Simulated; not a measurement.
Single-point calculation of CmBi

- system: CmBi (2 atoms in the cell)
- method: DFT, PBE, plane waves, PAW, spin-polarised

The structure derives from an entry of the Crystallography Open Database. Figures and captions count atoms from 1; the log counts them from 0 in places.

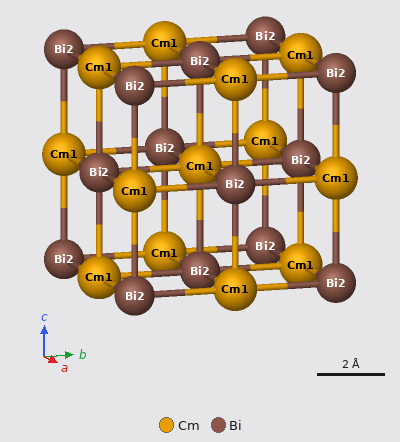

The input geometry (ball-and-stick view of the cell 4 times as large as that of the calculation, set on its symmetry axes, seen slightly off an axis; atoms are numbered from 1 in the order of the input).

### Input file
```yaml
crystal:
  lattice:
    - [0.0, 3.2260549701, 3.2260549701]
    - [3.2260549701, 0.0, 3.2260549701]
    - [3.2260549701, 3.2260549701, 0.0]
  atoms:
    - { symbol: Cm, position: [0.5, 0.5, 0.5], spin: 7.0 }
    - { symbol: Bi, position: [0.0, 0.0, 0.0] }
magnetization:
  spin_polarized: true
kpoints:
  mp_grid: { grid: [9, 9, 9] }
scf:
  occupations: { method: fermi_dirac, width: 0.03 }
hamiltonian:
  xc: pbe
  pseudopotentials: { kind: paw }
output:
  forces: true
  stress: true
  eigenvalues: true
  efg: { contact_densities: true }
  write_density: true
  write_potential: true
  elf: true
  volumetric_format: npy
```

Hardware: 1 thread of Arm Neoverse V1, 24 GiB of memory available, shared host.

Run as:
```bash
dft run input.yaml --threads 1 --pin off --max-ram 3072MiB --backend cpu --events-out ev --progress --plain --runs-dir out
```

### The program's output
```
Bi, Cm: output.efg is read without spin–orbit coupling, which moves field gradients at and beside such atoms by some per cent and up to a factor of two; PAW files take it under magnetization.noncollinear and magnetization.spin_orbit
Engine: dft, aarch64-unknown-linux-gnu
Pseudopotentials: kind: paw
Pseudopotential: Cm, paw, valence charge 18, recommended cutoff 420 eV (normal), Cm.paw
Pseudopotential: Bi, paw, valence charge 15, recommended cutoff 420 eV (normal), Bi.paw
Functional definition: PBE
  parameter kappa = 0.804
  parameter beta = 0.06672455060314922
  exchange = pbe_x(kappa = kappa, mu = beta*pi^2/3)
  correlation = pbe_c(beta = beta)
Crystal: 2 atoms, lattice volume = 67.150 Å³
Basis set: ecut = 420 eV, 1363 PW (Γ), exchange–correlation on 64×64×64 points (8 copies of the dense FFT grid, shifted against one another)
Bands: 24, of which v1, the nominal top of the filled ones, is band 17 counted from 1 (16 counted from 0)
Symmetry: 48 space group operations
Space group: Fm-3m (ITA 225), of the structure as read, at distance tolerance 4.1e-5 Å
Magnetic group: BNS 225.116 (UNI 1618), of the structure as read, at distance tolerance 4.1e-5 Å
k-points: 35 of 729
Non-local potential: Cm, projectors of the file, l = 0: 3, l = 1: 2, l = 2: 2, l = 3: 3
Non-local potential: Bi, projectors of the file, l = 0: 2, l = 1: 2, l = 2: 2, l = 3: 2
PAW form: soft (Blöchl's): semilocal exchange-correlation on the pseudo side does not see the compensation charge
PAW one-centre angular grid: Cm, 590 points (default); XC on 64 Gauss nodes
PAW one-centre angular grid: Bi, 590 points (default); XC on 64 Gauss nodes
Initial density: superposition of atomic densities (chi_scale 0.1, normalization cell)
Starting moments: Σ|m| = 7 μB on 1 of 2 sites
Initial wavefunctions: pseudopotential atomic-orbital guess
Functional: x = pbe(κ = 0.804, μ = 0.2195149727645171), c = pbe(β = 0.06672455060314922)
iter 1 solved again at ethr=1.46e-3 eV; its pass at ethr=3.10e-3 eV (dr2=4.81e-1 eV) is discarded
SCF iter   1: F=—  HF=-28592.387411 eV  |F-HF|=—  |Δ(HF+E_count)|=         —  Δρ=1.28e-2 (↑1.02e-2 ↓1.28e-2)  dr2=4.79e-1  dr2_m=1.07e-2  M=6.990 μB ∫|m|=7.093 μB  β_m=0.30  ethr=1.46e-3  ⟨swp⟩=1.0  Hψ=8701  notcnv=0
Mixer restart at iter 1: flushing history
preconditioner: auto → Kerker (q_TF=auto, 2.424 Å⁻¹)  [metal: Δε(μ)=0.025 eV  Ē_g=14.957 eV  σ=0.030 eV  W_gap=0.21  n_scr=14 (ndim 8)  ℏωp=25.2 eV  f_vac=0.000  D(μ)=0.40/eV (n_scr^D=0)]
spin=Collinear: Kerker preconditioning applied to the charge; magnetization (m = ρ↑ − ρ↓) channel mixes plain (no charge-response kernel on spin).
SCF iter   2: F=—  HF=-28592.352090 eV  |F-HF|=—  |Δ(HF+E_count)|=   3.53e-2  Δρ=9.86e-3 (↑8.05e-3 ↓9.86e-3)  dr2=3.00e-1  dr2_m=5.81e-3  M=6.988 μB ∫|m|=7.105 μB  β_m=0.65  ethr=1.45e-3  ⟨swp⟩=1.0  Hψ=1680  notcnv=0
SCF iter   3: F=—  HF=-28592.308764 eV  |F-HF|=—  |Δ(HF+E_count)|=   4.33e-2  Δρ=2.12e-3 (↑1.19e-3 ↓2.12e-3)  dr2=4.63e-3  dr2_m=5.74e-4  M=6.986 μB ∫|m|=7.139 μB  β_m=0.82  ethr=9.09e-4  ⟨swp⟩=2.1  Hψ=2716  notcnv=0
SCF iter   4: F=—  HF=-28592.316929 eV  |F-HF|=—  |Δ(HF+E_count)|=   8.17e-3  Δρ=1.20e-3 (↑4.20e-4 ↓1.20e-3)  dr2=1.77e-3  dr2_m=1.26e-4  M=6.988 μB ∫|m|=7.132 μB  β_m=0.91  ethr=1.40e-5  ⟨swp⟩=2.0  Hψ=3326  notcnv=0
SCF iter   5: F=—  HF=-28592.318444 eV  |F-HF|=—  |Δ(HF+E_count)|=   1.51e-3  Δρ=5.48e-4 (↑5.48e-4 ↓2.67e-4)  dr2=1.77e-4  dr2_m=6.79e-5  M=6.988 μB ∫|m|=7.127 μB  β_m=0.95  ethr=5.37e-6  ⟨swp⟩=2.0  Hψ=3359  notcnv=0
SCF iter   6: F=—  HF=-28592.318382 eV  |F-HF|=—  |Δ(HF+E_count)|=   6.24e-5  Δρ=9.70e-5 (↑7.51e-5 ↓9.70e-5)  dr2=3.11e-5  dr2_m=4.20e-7  M=6.989 μB ∫|m|=7.128 μB  β_m=0.97  ethr=5.37e-7  ⟨swp⟩=2.0  Hψ=2760  notcnv=0
SCF iter   7: F=—  HF=-28592.318386 eV  |F-HF|=—  |Δ(HF+E_count)|=   4.05e-6  Δρ=4.47e-5 (↑3.39e-5 ↓4.47e-5)  dr2=6.09e-6  dr2_m=5.75e-8  M=6.989 μB ∫|m|=7.129 μB  β_m=0.99  ethr=9.41e-8  ⟨swp⟩=1.9  Hψ=2395  notcnv=0
SCF iter   8: F=—  HF=-28592.318388 eV  |F-HF|=—  |Δ(HF+E_count)|=   2.11e-6  Δρ=1.56e-5 (↑1.56e-5 ↓1.05e-5)  dr2=4.96e-7  dr2_m=3.77e-8  M=6.989 μB ∫|m|=7.129 μB  β_m=0.99  ethr=1.85e-8  ⟨swp⟩=2.1  Hψ=2159  notcnv=0
iter 9 met the thresholds in force, and the SCF goes on: an eigenvalue changes by 0.70 meV, over its tolerance of 0.50 meV (output.eigenvalues, Limitations)
SCF iter   9: F=-28592.318388 eV  HF=-28592.318388 eV  |F-HF|=1.08e-8  |Δ(HF+E_count)|=   2.09e-7  Δρ=5.36e-6 (↑2.06e-6 ↓5.36e-6)  dr2=3.75e-8  dr2_m=2.16e-9  M=6.989 μB ∫|m|=7.129 μB  β_m=1.00  ethr=3.03e-10  ⟨swp⟩=7.4  Hψ=10341  notcnv=0
SCF iter  10: F=-28592.318388 eV  HF=-28592.318388 eV  |F-HF|=1.17e-9  |Δ(HF+E_count)|=   6.39e-9  Δρ=1.27e-6 (↑7.66e-7 ↓1.27e-6)  dr2=3.34e-9  dr2_m=5.58e-11  M=6.989 μB ∫|m|=7.129 μB  ethr=1.14e-10  ⟨swp⟩=5.8  Hψ=8932  notcnv=0
SCF 1 converged in 10 iterations: F = -28592.318388 eV  dr2 = 3.34e-9
  greatest PAW one-centre occupation: 0.994 electrons in one spin orbital (limit 2), on the Cm atom at site 0 (counted from 0), in its partial waves of l = 0
```

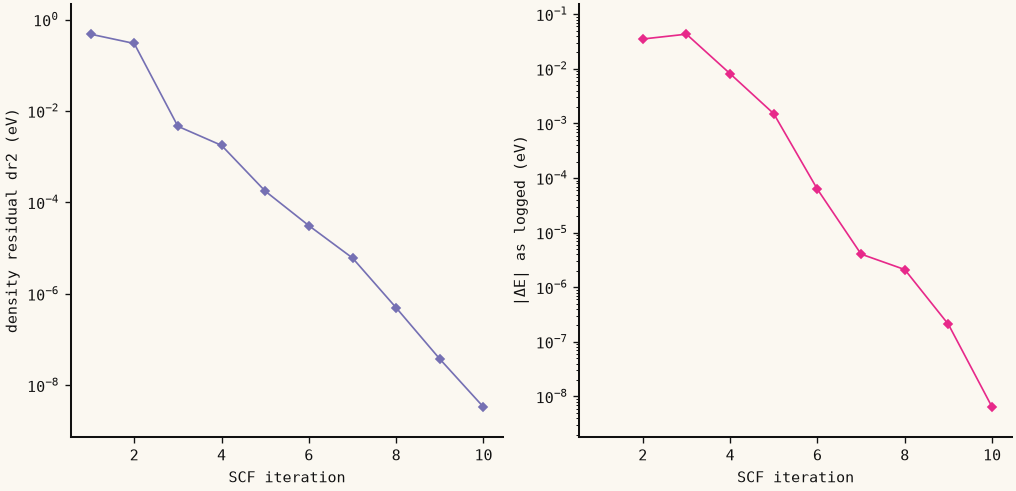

Convergence of the self-consistent field: density residual dr2 and size of the energy change against the SCF iteration. The residual falls at every step.

```
the search or the solves at the SCF's close seem to have found levels that the self-consistency loop had missed (the run counts 1). By its estimate they hold under 1e-12 electrons; where the run keeps them, the occupations were computed again with them
SCF converged after 10 iterations
an eigenvalue changed by more than its tolerance at an iteration that met the thresholds in force, so the SCF went on 1 time: the last check found none over its tolerance
Magnetization: 6.9887 μB (19.9943 up, 13.0057 down)
Absolute magnetization: 7.1306 μB (∫|ρ↑−ρ↓|, with the PAW one-centre terms)
Spin contamination: 0.0373 ħ² per cell (⟨S²⟩ above its minimum at these occupations)
Per-site moments (μB) at R_I (Å): [(6.8066616245549065, 1.33074767516625), (-0.06263719520427574, 1.33074767516625)]
Free energy (F): -28592.318388 eV
Harris-Foulkes:  -28592.318388 eV  (|F-HF|=1.17e-9)
Internal energy: -28592.317254 eV  (E = F + TS)
E sigma→0 (E₀):  -28592.317821 eV
Entropy (-TS):   -0.001134 eV (-0.567 meV/atom)
Fermi energy:    12.086420 eV
--- Per-component energies (eV) ---
  E_band       = -105.095768
  E_kinetic    = 659.163651
  E_local      = -3457.666034  (includes V_loc(G=0)·N_el)
  E_nonlocal   = 1343.059777
  E_hartree    = 1226.500709
  E_xc         = -325.657154
  E_vxc        = -334.630379  (∫ρ·V_xc dr)
  E_paw        = -24572.281819  (= ΣΔE_a)
  E_vpaw       = -768.026348  (= ΣTr[D̂ρ^β])
  E_aug_tail   = -0.000430  (compensation charges beyond the density's cutoff)
  E_ewald      = -3465.435955
  E_smearing   = -0.001134  (= −TS)
  E_closure    = 0.000000  (closes the sum)
  Σ components = -28592.318388   (vs F -28592.318388, Δ=0.00e0)
--- Forces (eV/Å), atoms counted from 1 ---
  atom   1  Cm     0.00000000    -0.00000000     0.00000000
  atom   2  Bi    -0.00000000    -0.00000000    -0.00000000
  max |Σ_I F_I| component: 8.86e-29 eV/Å
--- Stress (GPa, compression-positive) ---
        0.134300      -0.000000      -0.000000
        0.000000       0.134300      -0.000000
        0.000000      -0.000000       0.134300
  P = ⅓ Tr σ = 0.1343 GPa (1.343 kbar)
--- PAW observables at the nuclei: V_zz in 10²¹ V/m², potentials from the cell's mean, atoms counted from 1 ---
  atom   1  Cm V_zz =    +0.000000   η = 0.0000   by run symmetry: forbidden
            electrostatic potential = -22896.516347 V   contact ρ = 50286662.269204 e/Å³   contact ρ_s (e/Å³): all electrons -9.194037, valence +108.111221
  atom   2  Bi V_zz =    +0.000000   η = 0.0000   by run symmetry: forbidden
            electrostatic potential = -17834.256742 V   contact ρ = 17905980.036556 e/Å³   contact ρ_s (e/Å³): all electrons -2.805879, valence -2.711882
--- Band table (eV; the first three rows and the last of 70) ---
  k-point 0 ↑: bands = ["-40.2148", "-10.1335", "-10.1335", "-10.1335", "-10.0056", "-10.0056", "-9.9532", "-9.9532", "-9.9532", "0.8333", "8.4924", "8.4924", "8.4924", "8.6217", "8.7328", "8.7328", "8.7328", "12.8859", "12.8859", "12.8859", "13.1688", "13.1688", "13.1688", "13.4247"]
  k-point 1 ↑: bands = ["-40.2145", "-10.2163", "-10.2163", "-10.1581", "-9.9547", "-9.9547", "-9.9433", "-9.9182", "-9.9182", "0.9491", "8.4638", "8.5077", "8.5077", "8.6285", "8.7226", "8.7226", "8.7335", "11.4339", "12.1350", "12.1350", "13.0759", "13.1547", "13.1547", "14.8441"]
  k-point 2 ↑: bands = ["-40.2142", "-10.3249", "-10.3249", "-10.2131", "-9.9509", "-9.9509", "-9.9251", "-9.8061", "-9.8061", "1.2635", "8.3580", "8.5537", "8.5537", "8.6457", "8.6984", "8.6984", "8.7350", "9.9582", "11.1930", "11.1930", "13.2420", "13.5551", "13.5551", "16.3405"]
  k-point 34 ↓: bands = ["-36.4604", "-10.0498", "-10.0190", "-9.9663", "-9.9630", "-9.9543", "-7.5164", "-7.4965", "-7.4180", "1.8523", "9.4204", "10.2327", "10.2365", "12.4085", "12.4403", "12.5143", "12.5164", "12.5888", "12.6209", "12.7394", "14.9216", "14.9980", "15.8223", "16.9303"]
```

### File v_z.tsv
```
# z_ang	v_es[eV]	v_tot_up[eV]	v_tot_dn[eV]
# format = dft-planar-average/11
# xc	pbe
# density_cutoff_ev	1680
# datasets	Cm=:simpson_from_first_knot:soft	Bi=:simpson_from_first_knot:soft
# lattice	0.000000000	3.226054970	3.226054970
# lattice	3.226054970	0.000000000	3.226054970
# lattice	3.226054970	3.226054970	0.000000000
# sites	2
# site	96	3.226054970	3.226054970	3.226054970
# site	83	0.000000000	0.000000000	0.000000000
0.000000	2.442890e0	-7.866308e0	-7.830581e0
0.142573	2.654791e0	-7.618614e0	-7.570815e0
0.285146	3.287797e0	-6.885950e0	-6.814838e0
0.427719	4.306248e0	-5.721822e0	-5.630767e0
0.570291	5.602280e0	-4.256658e0	-4.144006e0
0.712864	6.972991e0	-2.714608e0	-2.568923e0
0.855437	8.135274e0	-1.406444e0	-1.211434e0
0.998010	8.746960e0	-7.233214e-1	-4.589910e-1
1.140583	8.662044e0	-8.462723e-1	-4.932265e-1
1.283156	8.068215e0	-1.572012e0	-1.122830e0
1.425728	7.210518e0	-2.611856e0	-2.078350e0
1.568301	6.218612e0	-3.789890e0	-3.195960e0
1.710874	5.145122e0	-5.016563e0	-4.385347e0
1.853447	4.069578e0	-6.197626e0	-5.544803e0
1.996020	3.133091e0	-7.196005e0	-6.530845e0
2.138593	2.494119e0	-7.865270e0	-7.194558e0
2.281165	2.267502e0	-8.100902e0	-7.429005e0
2.423738	2.494119e0	-7.865270e0	-7.194558e0
2.566311	3.133091e0	-7.196005e0	-6.530845e0
2.708884	4.069578e0	-6.197626e0	-5.544803e0
2.851457	5.145122e0	-5.016563e0	-4.385347e0
2.994030	6.218612e0	-3.789890e0	-3.195960e0
3.136602	7.210518e0	-2.611856e0	-2.078350e0
3.279175	8.068215e0	-1.572012e0	-1.122830e0
3.421748	8.662044e0	-8.462723e-1	-4.932265e-1
3.564321	8.746960e0	-7.233214e-1	-4.589910e-1
3.706894	8.135274e0	-1.406444e0	-1.211434e0
3.849467	6.972991e0	-2.714608e0	-2.568923e0
3.992039	5.602280e0	-4.256658e0	-4.144006e0
4.134612	4.306248e0	-5.721822e0	-5.630767e0
4.277185	3.287797e0	-6.885950e0	-6.814838e0
4.419758	2.654791e0	-7.618614e0	-7.570815e0
```

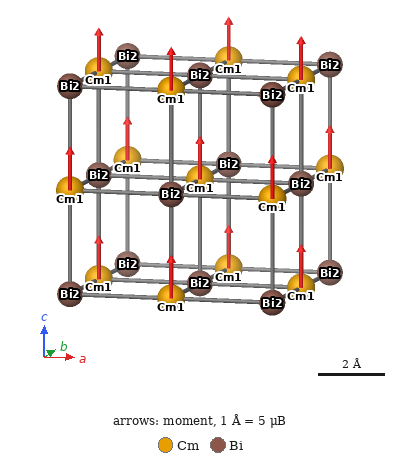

Magnetic moments of the sites as red arrows (ball-and-stick view of the cell 4 times as large as that of the calculation, set on its symmetry axes, seen slightly off an axis; atoms are numbered from 1 in the order of the input); small moments hardly show. The run is collinear, so the axis drawn is arbitrary. Site moments: Cm1 (6.81 μB); Bi2 (−0.06 μB). They are counted near the atoms and needn't add up to the moment of the cell.

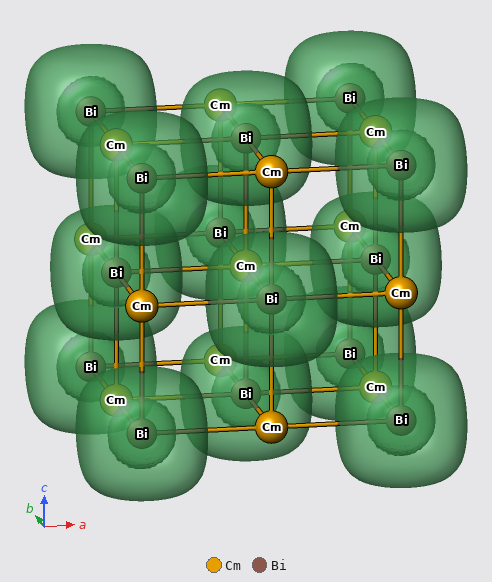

Isosurface of the ELF at 0.4 (green), seen slightly off an axis. Core shells and regions of very low density are left out. Sticks mark near contacts. The outline is the cell set on symmetry axes. Profiles from the grid: Cm–Bi (3.23 Å): the ELF is about 0.30 at the midpoint (no shared electron pair). In a PAW calculation such maps are meaningful between the atoms, not at the nuclei.

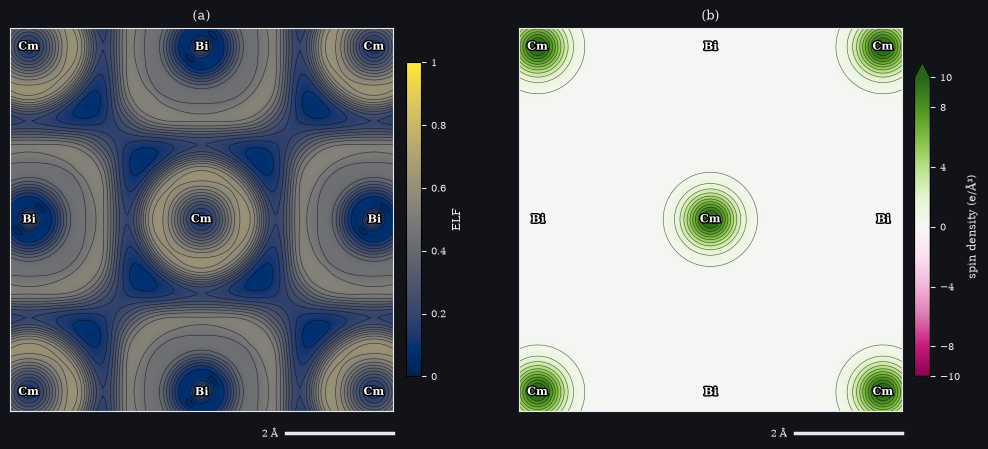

(a) ELF; (b) spin density on the (100) plane of the conventional cell. Atoms in the plane: Cm and Bi. Cm–Bi (3.23 Å): the ELF is about 0.30 at the midpoint; no shared electron pair. The strong features right at Cm lie inside the PAW spheres (semicore, d or f shells) and say nothing about bonding. The cell of the calculation (2 atoms) carries 7.0 μB net.

### Results in brief

```csv
quantity,value
outcome,converged
space group (tolerance 0.01 Å),Fm-3m (225)
electrons treated,33
free energy,−28592.3184 eV
Fermi energy,12.086 eV
net moment of the cell,6.99 μB
integrated absolute moment,7.13 μB
pressure,0.13 GPa
largest force (length of the vector),under 0.001 eV/Å
wall time,17 s
peak memory,0.52 GiB
```

### Notes

Settings chosen away from the usual ones: magnetization = {"spin_polarized": true}. The electronic state found may not be the lowest one. The program warns: the field gradients leave out spin–orbit coupling. Spin–orbit coupling is left out, which matters for Bi and Cm.
